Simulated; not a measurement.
# Unfolded bands of Ag₃Sb

Ag₃Sb, orthorhombic, space group Pmm2 (No. 25), with a = 2.990 Å, b = 4.820 Å and c = 5.225 Å. The primitive cell is twice as large as that of a simpler lattice with two atoms a cell, if the elements that take turns on its sites are counted as one. The map shows how much of each wave vector k of the small cell the states hold. For this picture levels are drawn 160 meV wide (full width at half height); bright means much weight. Taken from an r²SCAN calculation by the program (a plane-wave cutoff of 500 eV and 12 × 8 × 8 k-points). Zero is the Fermi level. Labels are those of the small cell's zone, taken as ideal.

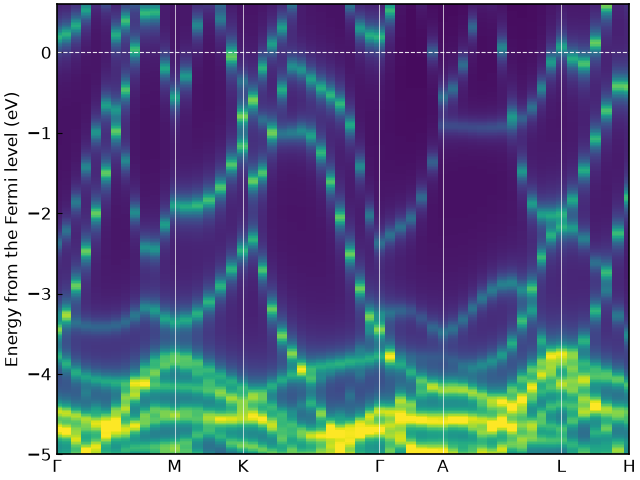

Between −5.0 eV and the Fermi level, 10 % of the weight lies in levels that hold at least 0.8 of a state (levels at one energy counted together), and 34 % in levels under half. Parts of the simple lattice's bands survive, others are split by the order. Deeper bands aren't counted, and may be mixed less or more.

**Why are some of the bands faint?** The true cell is two times as large, so two wave vectors of the small cell fold onto one, and the order mixes their states. A state's shares over them add up to one. A state that is faint here has its weight at the others. Shares near one half mark states that the order mixes from the two.

At this cell the functional itself gives a pressure of 4 GPa. Spin–orbit coupling is left out; with Sb it would split and shift some states.

Cost of the run (SCF, states at listed k-points, bands and DOS, r2SCAN, Ag3Sb, 4 atoms, k-mesh 12×8×8, cutoff 500 eV, dense mesh 16×10×10): 2.9 min of wall time on 2 threads of Arm Neoverse V1, shared host.
